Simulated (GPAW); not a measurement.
Two runs for the Na K edge of atom 2 in Na2S (Fm-3m). Run A: GPAW, PBE, full core hole (charged cell), 12-atom cell with 6.5 Å between holes, 4×4×4 k points, dipole transitions, Gaussian full width 0.9 eV up to 4 eV, rising linearly to 3.5 eV at 25 eV. Run B differs in one choice.

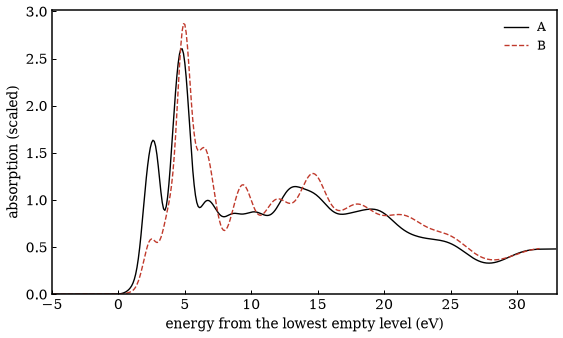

Energy from the lowest empty level; intensity scaled to a mean of 1 over the first 20 eV.

The database entry behind the starting cell differs from later determinations by our own check (about 0.15 % long), so it need not match the best structure at ambient conditions.

**Question.** What was changed?
a) the size of the supercell
b) the plane-wave cutoff
c) the volume of the cell
d) the broadening

(a): run B changes the supercell atoms from 12 to 3, and the k mesh follows the cell. Against the first run the r.m.s. difference is 28 %. The highest intensity below 16 eV goes from 4.8 eV (2.60) to 4.9 eV (2.87). Other settings could leave a like mark; this is the one that was changed.

Run times and hardware (GPAW, PBE, Na2S, cutoff 500 eV), all on 4 MPI ranks of Arm Neoverse V2, shared host:

| run | atoms | k-mesh | spectrum's k-mesh | empty bands | core hole | wall time |
| --- | --- | --- | --- | --- | --- | --- |
| SCF | 3 | 7×7×7 | – | – | – | 4.2 s |
| core-level spectrum | 12 | 3×3×3 | 4×4×4 | 169 | FCH | 2.6 min |
| core-level spectrum | 3 | 5×5×5 | 6×6×6 | 45 | FCH | 8.1 s |

[Hosts, paths, dates, database ids (printed as entryN), source tags and the programs' standing remarks are cut or masked in the printed files.]

[Lists of maxima count a maximum above −3 eV only where it reaches 4 % of the highest in the window and stands out from its surroundings by 2 % of it (1.5 % where it reaches 55 %); shoulders and weaker maxima are passed over, and of the rest the first, up to two pre-edge ones and the few strongest are named.]
